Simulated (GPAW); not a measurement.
# The O K edge of CsH₃O₂

CsH₃O₂ (space group Amm2, No. 38), a = 4.250 Å, b = 4.425 Å and c = 8.047 Å. Nearest to the absorbing atom are two H at 1.02 Å. The O K edge was computed with LDA in GPAW, from dipole transitions into the empty bands. One of the 18 atoms of the repeated cell carries a full core hole. The lines are broadened by a Gaussian of 0.9 eV full width that widens to 3.5 eV at 25 eV.

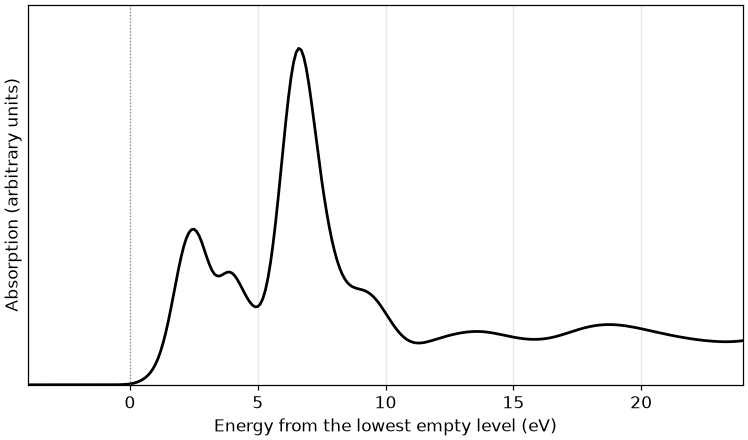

**At what energy does the curve first reach half of its greatest height?** At about 5.7 eV.

**Where does the second highest maximum lie, and how high is it beside the highest?** At 2.5 eV, with 46 % of the height.

**At what energy does the absorption peak in the range shown?** 6.6 eV above the lowest empty level.

The holes repeat every 6.1 Å, close enough that they may still act on each other. The crystal has two inequivalent O sites; this is the curve of one of them, while a measurement adds them all. The run says nothing on whether this crystal structure is the stable one.

Run times and hardware (GPAW, LDA, CsH3O2, cutoff 500 eV), all on 4 MPI ranks of Arm Neoverse V2, shared host:

| run | atoms | k-mesh | spectrum's k-mesh | empty bands | core hole | wall time |
| --- | --- | --- | --- | --- | --- | --- |
| SCF | 6 | 6×7×7 | – | – | – | 10 s |
| core-level spectrum | 18 | 3×3×3 | 4×4×4 | 138 | FCH | 4.2 min |
